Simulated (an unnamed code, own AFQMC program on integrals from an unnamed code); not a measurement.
# C₂H₂ (singlet): quantum Monte Carlo beside coupled cluster at distance C1–C2 = 3.536 Å, cc-pVDZ

How near does AFQMC come to the top of the ladder for C₂H₂ (singlet)?

Method: cc-pVDZ, frozen cores; program: unnamed code, Gaussian basis, and an in-house AFQMC program on its integrals; all values are calculated.

Plan: PBE (unrestricted); r2SCAN (unrestricted); PBE0 (unrestricted); B3LYP (unrestricted); wB97M-V (unrestricted); B2PLYP (unrestricted); CCSD(T) on RHF; CCSDT(Q) on RHF; Phaseless AFQMC, CISD trial on RHF; UHF; CCSD(T) on UHF; CCSDT(Q) on UHF; Phaseless AFQMC, CISD trial on UHF.

5 further runs of the same task are left out: 1 for a known fault of the program, 4 that didn't finish.

## 1. The system

The geometry derives from a PBE0/def2-TZVP stationary point (not a proven minimum). One bond is set to the value named and the two fragments are kept rigid.

4 atoms, charge 0, spin multiplicity 1.

Atoms are counted from 1 here; the program's logs count them from 0.

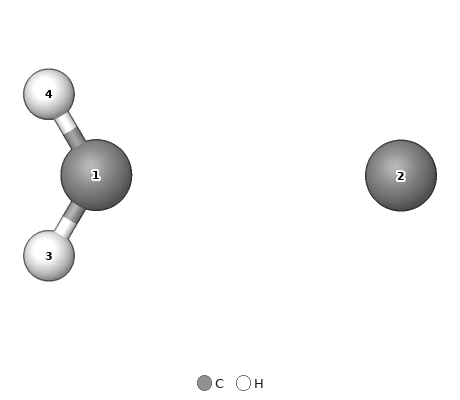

The geometry (carbon grey, hydrogen white); atoms are numbered from 1 in the order of the file.

Coordinates:

```xyz
4
C2H2
C     0.0000    0.0000    1.5886
C     0.0000    0.0000   -1.9474
H     0.0000   -0.9396    2.1378
H     0.0000    0.9396    2.1378
```

## 2. PBE (unrestricted)

Contents of in.yaml:

```yaml
crystal:
  periodic: [false, false, false]
  atoms:
    - {symbol: C, position_ang: [0.000000, 0.000000, 1.588599]}
    - {symbol: C, position_ang: [0.000000, 0.000000, -1.947401]}
    - {symbol: H, position_ang: [0.000000, -0.939613, 2.137760]}
    - {symbol: H, position_ang: [0.000000, 0.939613, 2.137760]}
basis:
  gaussian: {orbitals: cc-pVDZ}
magnetization: {spin_polarized: true, initial_magnetization: 0}
hamiltonian: {xc: {name: PBE}}
output: {orbitals: {seedname: orbitals}}
```

Started as:

```bash
$ dft run in.yaml --threads 1 --pin off --events-out ev --progress --plain --max-ram 1382MiB
```

What it wrote:

```text
Functional definition: PBE
  name "PBE"
  cite "Perdew, Burke & Ernzerhof, Phys. Rev. Lett. 77, 3865 (1996) doi:10.1103/PhysRevLett.77.3865"
  parent pbe
  parameter kappa = 0.804
  parameter beta = 0.06672455060314922
  exchange = pbe_x(kappa = kappa, mu = beta*pi^2/3)
  correlation = pbe_c(beta = beta)
476 factors; their error is unknown
mean field evaluation 1: about -2043.3269 eV, gradient 5.9e1 eV
mean field evaluation 2: about -1619.6733 eV, gradient 1.2e2 eV
mean field evaluation 4: about -2050.8349 eV, gradient 5.0e1 eV
mean field evaluation 8: about -2056.0708 eV, gradient 5.0e1 eV
mean field evaluation 16: about -2090.8650 eV, gradient 8.2e-1 eV
mean field evaluation 32: about -2091.3389 eV, gradient 1.1e-2 eV
mean field evaluation 64: about -2091.9626 eV, gradient 8.8e-2 eV
mean field evaluation 96: about -2091.9672 eV, gradient 1.5e-2 eV
mean field evaluation 128: about -2091.9350 eV, gradient 3.7e-1 eV
mean field evaluation 160: about -2088.3088 eV, gradient 1.2e1 eV
mean field -2091.96716023 eV, -76.8783751521 hartree, gradient 1.0e-6 eV, S^2 1.936084; 10 other end points of the search recorded, 0 dependent functions left out
reference -2091.96718618 eV, -76.8783761057 hartree; 7, 7 occupied and 31, 31 virtual orbitals, 476 factors
Total energy: -2091.96718618 eV, -76.8783761057 hartree
```

It took 7.5 s on 1 thread of Arm Neoverse V2, shared host.

From the report: ⟨S²⟩ of the determinant 1.936 (pure singlet: 0.00). The determinant is far from a pure spin state, so its energy mixes those of several spin states (harmless only where they are near-degenerate, as at dissociation).

## 3. r2SCAN (unrestricted)

Changes to in.yaml since step 2:

```diff
@@ -10,3 +10,2 @@
 magnetization: {spin_polarized: true, initial_magnetization: 0}
-hamiltonian: {xc: {name: PBE}}
-output: {orbitals: {seedname: orbitals}}
+hamiltonian: {xc: {name: r2SCAN}}
```

The command is unchanged.

What it wrote, shortened:

```text
Functional definition: r2SCAN
  name "r2SCAN"
  cite "Furness, Kaplan, Ning, Perdew & Sun, J. Phys. Chem. Lett. 11, 8208 (2020) doi:10.1021/acs.jpclett.0c02405"
  cite "Furness, Kaplan, Ning, Perdew & Sun, J. Phys. Chem. Lett. 11, 9248 (2020) doi:10.1021/acs.jpclett.0c03077"
  parent r2scan
[...]
476 factors; their error is unknown
[...]
mean field -2094.13339981 eV, -76.9579829883 hartree, gradient 3.2e-7 eV, S^2 1.974824; 14 other end points of the search recorded, 0 dependent functions left out
reference -2094.13340764 eV, -76.9579832761 hartree; 7, 7 occupied and 31, 31 virtual orbitals, 476 factors
Total energy: -2094.13340764 eV, -76.9579832761 hartree
```

It took 24 s on 1 thread of Arm Neoverse V2, shared host.

From the report: ⟨S²⟩ of the determinant 1.975 (pure singlet: 0.00). The determinant is far from a pure spin state, so its energy mixes those of several spin states (harmless only where they are near-degenerate, as at dissociation).

## 4. PBE0 (unrestricted)

Changes to in.yaml since step 3:

```diff
@@ -10,2 +10,3 @@
 magnetization: {spin_polarized: true, initial_magnetization: 0}
-hamiltonian: {xc: {name: r2SCAN}}
+hamiltonian: {xc: {name: PBE0}}
+output: {orbitals: {seedname: orbitals}}
```

Same command.

What it wrote, shortened:

```text
Functional definition: PBE0
  name "PBE0"
  cite "Adamo & Barone, J. Chem. Phys. 110, 6158 (1999) doi:10.1063/1.478522"
  cite "Perdew, Burke & Ernzerhof, Phys. Rev. Lett. 77, 3865 (1996) doi:10.1103/PhysRevLett.77.3865"
  parent pbe
[...]
353 factors; integrals over basis functions are off by at most 1.4e-3 eV
[...]
mean field -2092.56662442 eV, -76.9004050549 hartree, gradient 2.3e-6 eV, S^2 1.975714; 8 other end points of the search recorded, 0 dependent functions left out
reference -2092.56664401 eV, -76.9004057746 hartree; 7, 7 occupied and 31, 31 virtual orbitals, 353 factors
Total energy: -2092.56664401 eV, -76.9004057746 hartree
```

Run time: 7.5 s. Hardware: 1 thread of Arm Neoverse V2, shared host.

From the report: ⟨S²⟩ of the determinant 1.976 (pure singlet: 0.00). The determinant is far from a pure spin state, so its energy mixes those of several spin states (harmless only where they are near-degenerate, as at dissociation).

## 5. B3LYP (unrestricted)

Changes to in.yaml since step 4:

```diff
@@ -10,3 +10,2 @@
 magnetization: {spin_polarized: true, initial_magnetization: 0}
-hamiltonian: {xc: {name: PBE0}}
-output: {orbitals: {seedname: orbitals}}
+hamiltonian: {xc: {name: B3LYP}}
```

The command is unchanged.

What it wrote, shortened:

```text
Functional definition: B3LYP
  name "B3LYP"
  cite "Stephens, Devlin, Chabalowski & Frisch, J. Phys. Chem. 98, 11623 (1994) doi:10.1021/j100096a001"
  cite "Becke, Phys. Rev. A 38, 3098 (1988) doi:10.1103/PhysRevA.38.3098"
  cite "Lee, Yang & Parr, Phys. Rev. B 37, 785 (1988) doi:10.1103/PhysRevB.37.785"
  cite "Vosko, Wilk & Nusair, Can. J. Phys. 58, 1200 (1980) doi:10.1139/p80-159"
[...]
353 factors; integrals over basis functions are off by at most 1.4e-3 eV
[...]
mean field -2095.39992605 eV, -77.0045269694 hartree, gradient 6.8e-6 eV, S^2 1.963585; 8 other end points of the search recorded, 0 dependent functions left out
reference -2095.40011100 eV, -77.0045337662 hartree; 7, 7 occupied and 31, 31 virtual orbitals, 353 factors
Total energy: -2095.40011100 eV, -77.0045337662 hartree
```

Run time: 16 s. Hardware: 1 thread of Arm Neoverse V2, shared host.

From the report: ⟨S²⟩ of the determinant 1.964 (pure singlet: 0.00). The determinant is far from a pure spin state, so its energy mixes those of several spin states (harmless only where they are near-degenerate, as at dissociation).

## 6. wB97M-V (unrestricted)

Changes to in.yaml since step 5:

```diff
@@ -10,2 +10,3 @@
 magnetization: {spin_polarized: true, initial_magnetization: 0}
-hamiltonian: {xc: {name: B3LYP}}
+hamiltonian: {xc: {name: wB97M-V}}
+output: {orbitals: {seedname: orbitals}}
```

The command is unchanged.

What it wrote, shortened:

```text
Functional definition: wB97M-V
  name "wB97M-V"
  cite "Mardirossian & Head-Gordon, J. Chem. Phys. 144, 214110 (2016) doi:10.1063/1.4952647"
  cite "Becke, J. Chem. Phys. 107, 8554 (1997) doi:10.1063/1.475007"
  cite "Vydrov & Van Voorhis, J. Chem. Phys. 133, 244103 (2010) doi:10.1063/1.3521275"
  # Of w^i u^j: cxij and so on, Table III.
[...]
  gx(w, u) = 1 - cx + cx01*u + cx10*w
  gss(w, u) = css00 + css04*u^4 + css10*w + css20*w^2 + css43*w^4*u^3
  gos(w, u) = cos00 + cos10*w + (cos20 + cos21*u)*w^2 + (cos60 + cos61*u)*w^6
[...]
      + integral(e_c_pw_mod_opposite_spin*gos(b97_w_opposite, b97_u_opposite)) + vv10(b, c)
353 factors; integrals over basis functions are off by at most 1.4e-3 eV
118 factors; integrals over basis functions are off by at most 5.2e-5 eV
[...]
mean field -2094.16019341 eV, -76.9589676350 hartree, gradient 1.9e-6 eV, S^2 1.976214; 8 other end points of the search recorded, 0 dependent functions left out
reference -2094.16022218 eV, -76.9589686923 hartree; 7, 7 occupied and 31, 31 virtual orbitals, 353 factors
Total energy: -2094.16022218 eV, -76.9589686923 hartree
```

Run time: 91 s. Hardware: 1 thread of Arm Neoverse V2, shared host.

From the report: ⟨S²⟩ of the determinant 1.976 (pure singlet: 0.00). The determinant is far from a pure spin state, so its energy mixes those of several spin states (harmless only where they are near-degenerate, as at dissociation).

## 7. B2PLYP (unrestricted)

Changes to in.yaml since step 6:

```diff
@@ -10,3 +10,3 @@
 magnetization: {spin_polarized: true, initial_magnetization: 0}
-hamiltonian: {xc: {name: wB97M-V}}
-output: {orbitals: {seedname: orbitals}}
+hamiltonian: {xc: {name: B2PLYP}}
+correlation: {electrons: outside_noble_gas}
```

Same command.

What it wrote, shortened:

```text
Functional definition: B2PLYP
  name "B2PLYP"
  cite "Grimme, J. Chem. Phys. 124, 034108 (2006) doi:10.1063/1.2148954"
  cite "Becke, Phys. Rev. A 38, 3098 (1988) doi:10.1103/PhysRevA.38.3098"
  cite "Lee, Yang & Parr, Phys. Rev. B 37, 785 (1988) doi:10.1103/PhysRevB.37.785"
[...]
353 factors; integrals over basis functions are off by at most 1.4e-3 eV
[...]
mean field -2091.76876307 eV, -76.8710841911 hartree, gradient 1.1e-9 eV, S^2 1.990303; 11 other end points of the search recorded, 0 dependent functions left out
2 core orbitals not correlated: weight in the atoms' cores, before any rotation towards them, 1.000 or more for the frozen orbitals, at most 0.000 for the correlated occupied ones
reference -2091.76888140 eV, -76.8710885396 hartree; 5, 5 occupied and 31, 31 virtual orbitals, 353 factors
second order -4.87641706 eV of doubles, -0.00000000 eV of singles
Total energy: -2093.08551401 eV, -76.9194738954 hartree
```

Wall time 15 s (1 thread of Arm Neoverse V2, shared host).

From the report: ⟨S²⟩ of the determinant 1.990 (pure singlet: 0.00). The determinant is far from a pure spin state, so its energy mixes those of several spin states (harmless only where they are near-degenerate, as at dissociation).

## 8. CCSD(T) on RHF

Changes to in.yaml since step 7:

```diff
@@ -9,4 +9,3 @@
   gaussian: {orbitals: cc-pVDZ}
-magnetization: {spin_polarized: true, initial_magnetization: 0}
-hamiltonian: {xc: {name: B2PLYP}}
-correlation: {electrons: outside_noble_gas}
+magnetization: {spin_polarized: false}
+correlation: {method: ccsd_t, electrons: outside_noble_gas, hamiltonian_folder: ham}
```

The command is unchanged.

What it wrote, shortened:

```text
Functional definition: HF
  name "HF"
  cite "Fock, Z. Phys. 61, 126 (1930) doi:10.1007/BF01340294"
  parent pbe
[...]
353 factors; integrals over basis functions are off by at most 1.4e-3 eV
[...]
mean field -2080.98525962 eV, -76.4747977486 hartree, gradient 7.2e-7 eV, S^2 0.000000; 16 other end points of the search recorded, 0 dependent functions left out; unrestricted orbitals would lower it
[...]
determinant -2080.98525962 eV, -76.4747977486 hartree, with singles and doubles -2087.39173691 eV, -76.7102314467 hartree
determinant -2080.97692207 eV, -76.4744913492 hartree, with singles and doubles -2087.38711846 eV, -76.7100617218 hartree
determinant -2080.63781980 eV, -76.4620295705 hartree, with singles and doubles -2087.13461066 eV, -76.7007822310 hartree
determinant -2077.87385962 eV, -76.3604559076 hartree, with singles and doubles -2084.08792055 eV, -76.5888184348 hartree
[...]
determinant -2080.97692207 eV, -76.4744913492 hartree, with singles and doubles -2087.45731147 eV, -76.7126412671 hartree
determinant -2080.63781980 eV, -76.4620295705 hartree, with singles and doubles -2087.22896539 eV, -76.7042497036 hartree
unrestricted determinant -2083.49340992 eV, -76.5669705720 hartree, S^2 1.8363
2 core orbitals not correlated: weight in the atoms' cores, before any rotation towards them, 1.000 or more for the frozen orbitals, at most 0.000 for the correlated occupied ones
reference -2080.98525962 eV, -76.4747977486 hartree; 5, 5 occupied and 31, 31 virtual orbitals, 353 factors
second order -4.76671997 eV of doubles, -0.00000000 eV of singles
cycle   1  -6.47751052 eV  change    3.0e-6 eV  update   1.8e-6
cycle   2  -6.47750912 eV  change    1.4e-6 eV  update   1.3e-6
perturbative correction -0.20547064 eV, -0.0075509066 hartree
WARN: in the space of 8 natural orbitals, full CI finds another state of this spin 1.529 eV below this run's state, or below the method's energy where it doesn't find this run's state
Total energy: -2087.66823937 eV, -76.7203927246 hartree
```

Run time: 2.1 s. Hardware: 1 thread of Arm Neoverse V2, shared host.

From the report: correlation -6.6830 eV; T1 0.011; largest double amplitude 0.35. The report marks this result as in doubt.

This run also writes the integrals to the folder ham.

## 9. CCSDT(Q) on RHF

Changes to in.yaml since step 8:

```diff
@@ -10,2 +10,2 @@
 magnetization: {spin_polarized: false}
-correlation: {method: ccsd_t, electrons: outside_noble_gas, hamiltonian_folder: ham}
+correlation: {method: ccsdt_q, electrons: outside_noble_gas}
```

Same command.

What it wrote, shortened:

```text
Functional definition: HF
  name "HF"
  cite "Fock, Z. Phys. 61, 126 (1930) doi:10.1007/BF01340294"
  parent pbe
[...]
660 factors; integrals over basis functions are off by at most 1.8e-7 eV
[...]
mean field -2080.98528060 eV, -76.4747985194 hartree, gradient 7.2e-7 eV, S^2 0.000000; 16 other end points of the search recorded, 0 dependent functions left out; unrestricted orbitals would lower it
[...]
determinant -2080.98528060 eV, -76.4747985194 hartree, with singles and doubles -2087.39177935 eV, -76.7102330063 hartree
determinant -2080.97698967 eV, -76.4744938337 hartree, with singles and doubles -2087.38720111 eV, -76.7100647589 hartree
determinant -2080.63791191 eV, -76.4620329556 hartree, with singles and doubles -2087.13467822 eV, -76.7007847140 hartree
determinant -2077.87387930 eV, -76.3604566307 hartree, with singles and doubles -2084.08797623 eV, -76.5888204810 hartree
determinant -2077.68711636 eV, -76.3535932192 hartree, with singles and doubles -2083.63414081 eV, -76.5721423367 hartree
[...]
determinant -2080.97698967 eV, -76.4744938337 hartree, with singles and doubles -2087.45739410 eV, -76.7126443037 hartree
determinant -2080.63791191 eV, -76.4620329556 hartree, with singles and doubles -2087.22905396 eV, -76.7042529584 hartree
unrestricted determinant -2083.49345432 eV, -76.5669722036 hartree, S^2 1.8363
2 core orbitals not correlated: weight in the atoms' cores, before any rotation towards them, 1.000 or more for the frozen orbitals, at most 0.000 for the correlated occupied ones
reference -2080.98528060 eV, -76.4747985194 hartree; 5, 5 occupied and 31, 31 virtual orbitals, 660 factors
second order -4.76676461 eV of doubles, -0.00000000 eV of singles
cycle   1  -5.74945461 eV  change   -9.8e-1 eV  update   8.3e-2
[...]
cycle  58  -6.80746605 eV  change   -3.5e-7 eV  update   7.4e-7
perturbative correction -0.00643845 eV, -0.0002366088 hartree
WARN: these amplitudes may be one of several solutions (largest doubles amplitude 0.93, level shift 0.00 eV)
WARN: in the space of 8 natural orbitals, full CI finds another state of this spin 1.428 eV below this run's state, or below the method's energy where it doesn't find this run's state
Total energy: -2087.79918510 eV, -76.7252048911 hartree
```

It took 20 s on 1 thread of Arm Neoverse V2, shared host.

From the report: correlation -6.8139 eV; T1 0.008; largest double amplitude 0.93. The report flags that the cluster equations may have other roots.

## 10. Phaseless AFQMC, CISD trial on RHF

It reads the integrals that the CCSD(T) run on this determinant wrote.

Started as:

```bash
$ afqmc ham --method phaseless --trial cisd --walkers 60 --populations 1 --least-time 40 --time-step 0.005 --steps-per-block 50 --equilibration-blocks 40 --max-blocks 300 --target-error 0.00076 --factor-cut 1e-05 --seed 8626 --release-times 0.24,0.51,0.99,1.62,2.4 --release-step 0.03 --release-every 4 --taylor-order 6
```

What it wrote:

```text
orbitals 36  electrons 5 5  factors 246 of 353
reference energy -76.47479775 Eh
CCSD correlation -0.23804384 Eh in 75 cycles, weight of the determinant in the CISD state 0.7304
energy of the start -76.712842 Eh
 block  time / (1/Eh)  mean weight  energy / Eh
     1     0.250  0.9998  -76.708188
     2     0.500  0.9969  -76.708954
     3     0.750  0.9994  -76.709652
     4     1.000  0.9973  -76.712172
     5     1.250  0.9983  -76.712307
     6     1.500  1.0028  -76.712936
     7     1.750  0.9992  -76.713434
     8     2.000  1.0011  -76.712010
     9     2.250  1.0012  -76.713693
    10     2.500  1.0012  -76.713508
    17     4.250  1.0008  -76.719289
    25     6.250  0.9993  -76.721873
    33     8.250  1.0011  -76.726125
    41    10.250  0.9994  -76.726221
    49    12.250  1.0019  -76.721947
    57    14.250  0.9993  -76.708611
    65    16.250  1.0022  -76.727429
    73    18.250  1.0020  -76.707368
    81    20.250  1.0027  -76.726690
    89    22.250  1.0013  -76.722191
    97    24.250  0.9989  -76.727679
   105    26.250  1.0004  -76.722201
   113    28.250  1.0026  -76.733839
   121    30.250  1.0000  -76.744767
   129    32.250  1.0002  -76.727888
   137    34.250  1.0006  -76.728063
   145    36.250  0.9991  -76.726318
   153    38.250  1.0017  -76.713380
   161    40.250  1.0028  -76.712393
   169    42.250  1.0057  -76.737943
   177    44.250  1.0000  -76.727320
   185    46.250  0.9913  -76.730571
   193    48.250  1.0010  -76.734546
   201    50.250  0.9992  -76.733231
   209    52.250  1.0007  -76.716898
   217    54.250  1.0027  -76.731985
   225    56.250  0.9990  -76.717858
   233    58.250  1.0031  -76.707559
   241    60.250  0.9986  -76.721538
   249    62.250  1.0003  -76.728539
   257    64.250  1.0001  -76.721621
   265    66.250  1.0021  -76.725744
   273    68.250  0.9988  -76.722639
   281    70.250  1.0025  -76.718650
   289    72.250  1.0032  -76.728636
   297    74.250  0.9969  -76.737222
   305    76.250  1.0045  -76.721650
   313    78.250  0.9975  -76.732971
   321    80.250  1.0011  -76.745700
   329    82.250  1.0037  -76.704900
   337    84.250  1.0011  -76.718672
blocks merged  error / Eh  count
     1  0.000799  300
     2  0.000953  150
     4  0.001070  75
     8  0.001288  37
    16  0.001276  18
    32  0.001319  9
released: time / (1/Eh)  energy / Eh  error  mean overlap
  0.24  -76.723123  0.001594  0.9955
  0.51  -76.723347  0.001642  0.9855
  0.99  -76.726030  0.003153  0.9781
  1.62  -76.725934  0.003434  0.9846
  2.40  -76.725117  0.007005  1.0151
energy -76.723164 +/- 0.001288 Eh
```

Energy -2087.7436 ± 0.0350 eV. Caveats: constraint bias not in the error; error above the target; lower state.

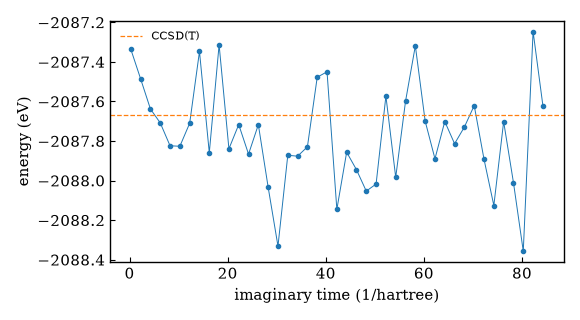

Block energies along the walk.

## 11. UHF

Changes to in.yaml since step 9:

```diff
@@ -9,3 +9,4 @@
   gaussian: {orbitals: cc-pVDZ}
-magnetization: {spin_polarized: false}
-correlation: {method: ccsdt_q, electrons: outside_noble_gas}
+magnetization: {spin_polarized: true, initial_magnetization: 0}
+hamiltonian: {xc: hf}
+output: {orbitals: {seedname: orbitals}}
```

Started as:

```bash
$ dft run in.yaml --threads 1 --pin off --events-out ev --progress --plain --max-ram 1382MiB
```

What it wrote, shortened:

```text
Functional definition: HF
  name "HF"
  cite "Fock, Z. Phys. 61, 126 (1930) doi:10.1007/BF01340294"
  parent pbe
[...]
353 factors; integrals over basis functions are off by at most 1.4e-3 eV
[...]
mean field -2084.69788838 eV, -76.6112343391 hartree, gradient 3.8e-7 eV, S^2 2.019054; 11 other end points of the search recorded, 0 dependent functions left out
reference -2084.69788838 eV, -76.6112343391 hartree; 7, 7 occupied and 31, 31 virtual orbitals, 353 factors
Total energy: -2084.69788838 eV, -76.6112343391 hartree
```

Run time: 1.5 s. Hardware: 1 thread of Arm Neoverse V2, shared host.

From the report: ⟨S²⟩ of the determinant 2.019 (pure singlet: 0.00). The determinant is far from a pure spin state, so its energy mixes those of several spin states (harmless only where they are near-degenerate, as at dissociation).

(Part 1 of 2 ends here.)
